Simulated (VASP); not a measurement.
**Sc2Si2O7: dielectric calculation (part 1 of 2)**

Sc2Si2O7 (C2/m, 11 atoms in the cell), computed with Kohn-Sham DFT of a periodic cell, LDA, VASP PAW LDA potentials, recommended, no spin polarisation (VASP 6.6.1).

The structure derives from an entry of the Crystallography Open Database. It belongs to a series of runs on one base structure; here: grid = ENCUT=350 k=3x3x3 EDIFF=1e-08 PREC=Accurate LREAL=False SIGMA=0.01.

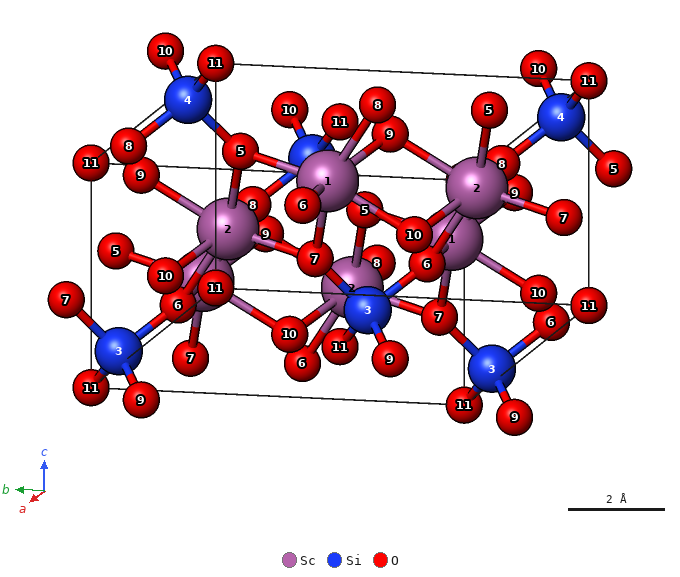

*The structure (ball-and-stick view of the cell 2 times as large as that of the calculation, set on its symmetry axes, seen at an oblique angle; bonded neighbours outside the cell are drawn too; atoms are numbered from 1 in the order of the input). An atom can appear more than once, as a periodic image.*

Near neighbours in the periodic cell (some may lie outside the picture): Sc has 6 O at 2.14 to 2.21 Å; Si has 4 O at 1.55 to 1.65 Å; O has 2 Sc at 2.14 to 2.21 Å and 1 Si at 1.62 to 1.65 Å; O has 2 Si at 1.55 Å.

INCAR
```
PREC     = Accurate       # precision mode
ENCUT    = 350            # plane-wave cutoff, eV
EDIFF    = 1E-8           # SCF threshold, eV
ISMEAR   = 0              # smearing method
SIGMA    = 0.01           # smearing width, eV
LREAL    = F              # projectors in reciprocal space
LASPH    = T              # aspherical terms in the spheres
NELM     = 100            # most SCF steps
ALGO     = Normal         # electronic algorithm
ISIF     = 2              # what is computed and relaxed
LWAVE    = F              # write WAVECAR
LCHARG   = F              # write CHGCAR
GGA      = CA             # functional
LEPSILON = T              # dielectric tensor by DFPT
```

KPOINTS
```
Automatic mesh
0
Gamma
  3 3 3
```

POSCAR
```
Sc2Si2O7
1.0
    3.2800000000     -4.2900000000      0.0000000000
    3.2800000000      4.2900000000      0.0000000000
   -1.0767443201      0.0000000000      4.6160829357
Sc Si O
2 2 7
Direct
    0.3000000000      0.7000000000      0.5000000000
    0.7000000000      0.3000000000      0.5000000000
    0.7780000000      0.7780000000      0.0640000000
    0.2220000000      0.2220000000      0.9360000000
    0.4000000000      0.1000000000      0.7310000000
    0.9000000000      0.6000000000      0.2690000000
    0.6000000000      0.9000000000      0.2690000000
    0.1000000000      0.4000000000      0.7310000000
    0.5970000000      0.5970000000      0.7670000000
    0.4030000000      0.4030000000      0.2330000000
    0.0000000000      0.0000000000      0.0000000000
```

Command:
```bash
cat potpaw_LDA.64/Sc_sv/POTCAR potpaw_LDA.64/Si/POTCAR potpaw_LDA.64/O/POTCAR > POTCAR
mpirun -np 1 vasp_std > vasp.out
```

OSZICAR
```
N       E                     dE             d eps       ncg     rms          rms(c)
DAV:   1     0.101020508622E+04    0.10102E+04   -0.27153E+04   876   0.129E+03
DAV:   2     0.742010342744E+02   -0.93600E+03   -0.92228E+03  1084   0.524E+02
DAV:   3    -0.106941355947E+03   -0.18114E+03   -0.17576E+03  1376   0.211E+02
DAV:   4    -0.117976446910E+03   -0.11035E+02   -0.11004E+02  1328   0.593E+01
DAV:   5    -0.118279299635E+03   -0.30285E+00   -0.30233E+00  1400   0.103E+01    0.286E+01
DAV:   6    -0.100937558069E+03    0.17342E+02   -0.77083E+01  1296   0.628E+01    0.124E+01
DAV:   7    -0.100936315647E+03    0.12424E-02   -0.63940E+00  1416   0.173E+01    0.647E+00
DAV:   8    -0.100727735572E+03    0.20858E+00   -0.13485E+00  1184   0.591E+00    0.168E+00
DAV:   9    -0.100674222730E+03    0.53513E-01   -0.35205E-01  1376   0.398E+00    0.503E-01
DAV:  10    -0.100672082063E+03    0.21407E-02   -0.50622E-02  1373   0.209E+00    0.290E-01
[... 138 further cycles ...]
RMM:  10    -0.945204695523E+00    0.18284E-03   -0.30072E-04  1679   0.171E-02    0.133E-03
RMM:  11    -0.945257256941E+00   -0.52561E-04   -0.41659E-04  1722   0.903E-03    0.541E-04
RMM:  12    -0.945270329482E+00   -0.13073E-04   -0.46782E-04  1725   0.821E-03    0.592E-04
RMM:  13    -0.945274308743E+00   -0.39793E-05   -0.43712E-04  1700   0.842E-03    0.125E-04
RMM:  14    -0.945283141466E+00   -0.88327E-05   -0.49505E-04  1694   0.831E-03    0.562E-05
RMM:  15    -0.945282106667E+00    0.10348E-05   -0.48658E-04  1695   0.854E-03    0.432E-05
RMM:  16    -0.945280859694E+00    0.12470E-05   -0.47782E-04  1662   0.862E-03    0.169E-05
RMM:  17    -0.945281537157E+00   -0.67746E-06   -0.48301E-04  1653   0.870E-03    0.184E-05
RMM:  18    -0.945280083682E+00    0.14535E-05   -0.46959E-04  1668   0.875E-03    0.107E-05
RMM:  19    -0.945280919845E+00   -0.83616E-06   -0.47770E-04  1709   0.877E-03    0.595E-06
```

Parts of OUTCAR
```
PREC = Accurate
   ENCUT = 350
   EDIFF = 1E-8
   ISMEAR = 0
   LREAL = F
   LASPH = T
   NELM = 100
   ISIF = 2
   GGA = CA
   LEPSILON = T

 Found     10 irreducible k-points:

 Following reciprocal coordinates:
            Coordinates               Weight
  0.000000  0.000000  0.000000      1.000000
  0.333333  0.000000  0.000000      4.000000
  0.333333  0.333333  0.000000      2.000000
 -0.333333  0.333333  0.000000      2.000000
  0.000000  0.000000  0.333333      2.000000
  0.333333  0.000000  0.333333      4.000000
   k-points           NKPTS =     10   k-points in BZ     NKDIM =     10   number of bands    NBANDS=     43
   number of dos      NEDOS =    301   number of ions     NIONS =     11
   total plane-waves  NPLWV =  38880
   dimension x,y,z NGX =    36 NGY =   36 NGZ =   30
   dimension x,y,z NGXF=    72 NGYF=   72 NGZF=   60
   ions per type =               2   2   7
   NGX,Y,Z   is equivalent  to a cutoff of  11.08, 11.08, 10.52 a.u.
   NGXF,Y,Z  is equivalent  to a cutoff of  22.17, 22.17, 21.04 a.u.
 SYSTEM =  unknown system
   PREC   = accura    normal or accurate (medium, high low for compatibility)
   ISTART =      0    job   : 0-new  1-cont  2-samecut
   ICHARG =      2    charge: 1-file 2-atom 10-const
   ISPIN  =      1    spin polarized calculation?
   LNONCOLLINEAR =      F non collinear calculations
   LSORBIT =      F    spin-orbit coupling
   LASPH  =      T    aspherical Exc in radial PAW
   ENCUT  =  350.0 eV  25.72 Ry    5.07 a.u.   8.24  8.24  7.23*2*pi/ulx,y,z
   NELM   =    100;   NELMIN=  2; NELMDL= -5     # of ELM steps
   EDIFF  = 0.1E-07   stopping-criterion for ELM
   LREAL  =      F    real-space projection
   EDIFFG = 0.1E-06   stopping-criterion for IOM
   NSW    =      0    number of steps for IOM
   IBRION =     -1    ionic relax: 0-MD 1-quasi-New 2-CG
   NFREE  =      0    steps in history (QN), initial steepest desc. (CG)
   ISIF   =      2    stress and relaxation
   ISYM   =      2    0-nonsym 1-usesym 2-fastsym
   POTIM  = 0.5000    time-step for ionic-motion
   TEBEG  =    0.0;   TEEND  =   0.0 temperature during run
   PSTRESS=    0.0 pullay stress
   NELECT =      72.0000    total number of electrons
   NUPDOWN=      -1.0000    fix difference up-down
   EMIN   =  10.00;   EMAX   =-10.00  energy-range for DOS
   EFERMI =   0.00;   METHOD = LEGACY
   ISMEAR =     0;   SIGMA  =   0.01  broadening in eV -4-tet -1-fermi 0-gaus
   EFERMI_NEDOS =   21; number of points for ismear=-14 and -15
   IALGO  =     38    algorithm
   IMIX   =      4    mixing-type and parameters
     AMIX     =   0.40;   BMIX     =  1.00
     AMIX_MAG =   1.60;   BMIX_MAG =  1.00
  volume/ion in A,a.u.               =      11.81        79.70
  Fermi-wavevector in a.u.,A,eV,Ry     =   1.344748  2.541204 24.604040  1.808346
  Thomas-Fermi vector in A             =   2.472716
   LORBIT       =      0    0 simple, 1 ext, 2 COOP (PROOUT), +10 PAW based schemes
   GGA     = CA    functional components
   LHFCALC =     F    Hartree Fock is set to
   AEXX    =    0.0000 exact exchange contribution
   IVDW    =     0    specifies the selected vdW correction
   LEPSILON=     T    determine dielectric tensor
   LRPA    =     F    only Hartree local field effects (RPA)
 non-spin polarized calculation
 Gauss-broadening in eV      SIGMA  =   0.01
  energy-cutoff  :      350.00
  volume of cell :      129.91
 maximum number of plane-waves:      1945
 NGX is ok and might be reduce to    36
   NGX = 17   NGY = 17   NGZ = 15

--------------------------------------- Ionic step        1  -------------------------------------------

 number of electron      72.0000064 magnetization

 E-fermi :   2.4244     XC(G=0): -10.8431     alpha+bet :-11.6878

 val. band max:        2.2823310248   @ k =   0.0000   0.0000   0.0000
 cond. band min:       6.4015102515   @ k =  -0.3333   0.3333   0.0000
 fundamental gap:      4.1191792267
 Fermi energy:         2.4244480409

 k-point     1 :       0.0000    0.0000    0.0000
  band No.  band energies     occupation
      1     -44.9060      2.00000
      2     -44.8819      2.00000
      3     -23.9886      2.00000
      4     -23.9623      2.00000
      5     -23.9498      2.00000
      6     -23.8673      2.00000
      7     -23.8392      2.00000
      8     -23.7600      2.00000
      9     -17.1590      2.00000
     10     -15.2020      2.00000
     11     -14.8208      2.00000
     12     -13.9546      2.00000
     13     -13.8586      2.00000
     14     -13.8087      2.00000
     15     -13.7555      2.00000
     16      -6.0876      2.00000
     17      -3.6091      2.00000
     18      -2.4376      2.00000
     19      -2.2441      2.00000
     20      -2.2401      2.00000
     21      -1.7664      2.00000
     22      -1.4407      2.00000
     23      -1.3312      2.00000
     24      -1.1234      2.00000
     25      -0.0752      2.00000
     26      -0.0636      2.00000
     27       0.0098      2.00000
     28       0.3557      2.00000
     29       0.4060      2.00000
     30       0.6977      2.00000
     31       1.3690      2.00000
     32       1.5026      2.00000
     33       1.6112      2.00000
     34       1.8174      2.00000
     35       2.0098      2.00000
     36       2.2823      2.00000
     37       6.5598      0.00000
     38       6.7053      0.00000
     39       7.1017      0.00000
     40       7.1885      0.00000
     41       7.2047      0.00000
     42       7.4636      0.00000
     43       7.7706      0.00000

 k-point     2 :       0.3333    0.0000    0.0000
  band No.  band energies     occupation
      1     -44.9008      2.00000
      2     -44.8871      2.00000
      3     -23.9825      2.00000
      4     -23.9403      2.00000
      5     -23.9308      2.00000
      6     -23.8819      2.00000
      7     -23.8354      2.00000
      8     -23.8031      2.00000
      9     -17.0835      2.00000
     10     -15.4136      2.00000
     11     -14.5455      2.00000
     12     -14.0393      2.00000
     13     -13.9042      2.00000
     14     -13.8254      2.00000
     15     -13.7714      2.00000
     16      -6.1951      2.00000
     17      -3.2419      2.00000
     18      -2.5680      2.00000
     19      -2.3436      2.00000
     20      -2.1896      2.00000
     21      -1.6211      2.00000
     22      -1.3927      2.00000
     23      -0.9913      2.00000
     24      -0.6793      2.00000
     25      -0.4401      2.00000
     26      -0.2412      2.00000
     27      -0.0494      2.00000
     28       0.0943      2.00000
     29       0.4966      2.00000
     30       0.7281      2.00000
     31       1.1135      2.00000
     32       1.4298      2.00000
     33       1.4909      2.00000
     34       1.7558      2.00000
     35       1.9081      2.00000
     36       2.1867      2.00000
     37       6.6412      0.00000
     38       6.7536      0.00000
     39       6.9723      0.00000
     40       7.1745      0.00000
     41       7.3957      0.00000
     42       7.4100      0.00000
     43       8.3796      0.00000

 k-point     3 :       0.3333    0.3333    0.0000
  band No.  band energies     occupation
      1     -44.8942      2.00000
      2     -44.8937      2.00000
      3     -24.0003      2.00000
      4     -23.9292      2.00000
      5     -23.9114      2.00000
      6     -23.9062      2.00000
      7     -23.8462      2.00000
      8     -23.7849      2.00000
      9     -17.0502      2.00000
     10     -15.3526      2.00000
     11     -14.4778      2.00000
     12     -14.0641      2.00000
     13     -14.0404      2.00000
     14     -13.9561      2.00000
     15     -13.6886      2.00000
     16      -6.1908      2.00000
     17      -2.8423      2.00000
     18      -2.7082      2.00000
     19      -2.3241      2.00000
     20      -2.2588      2.00000
     21      -1.3959      2.00000
     22      -1.1891      2.00000
     23      -0.9460      2.00000
     24      -0.8447      2.00000
     25      -0.4724      2.00000
     26      -0.3426      2.00000
     27      -0.3306      2.00000
     28       0.2666      2.00000
     29       0.6815      2.00000
     30       0.7805      2.00000
     31       0.8483      2.00000
     32       1.0491      2.00000
     33       1.7346      2.00000
     34       1.7428      2.00000
     35       1.8570      2.00000
     36       1.9557      2.00000
     37       6.5426      0.00000
     38       6.8242      0.00000
     39       6.9359      0.00000
     40       7.2727      0.00000
     41       7.3201      0.00000
     42       7.3263      0.00000
     43       8.5194      0.00000
```

Timing: the VASP run behind this (11 atoms in its input) took 5 min on one MPI rank of Intel Xeon Platinum 8488C (Sapphire Rapids). The host was shared with other jobs.
